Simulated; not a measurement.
# CaS: why a crystal expands when it is heated

Oldhamite (CaS, space group Fm3̄m, No. 225). Phonons at six volumes (LDA) give the vibrational free energy that is added to the static energy. Triangles mark the minima; the curves are shifted so that they don't overlap.

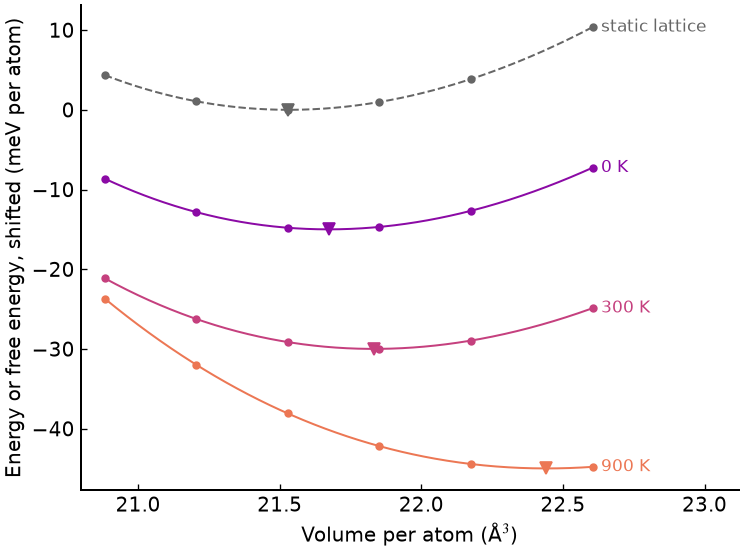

Zero-point vibrations alone move the best volume from 21.53 to 21.67 Å³ per atom, by 0.66 %. At 900 K the minimum lies at 22.44 Å³, 3.5 % above that at 0 K. Where phonons soften on expansion, a larger volume gains entropy, and with temperature that outweighs the elastic cost.

Values given without a source come from calculations.

Measured cost: 39 s on 4 threads of Intel Xeon Platinum 8488C (Sapphire Rapids), shared host (DFPT phonons, LDA, CaS, 2 atoms, k-mesh 8×8×8, cutoff 420 eV, q-mesh 4×4×4).
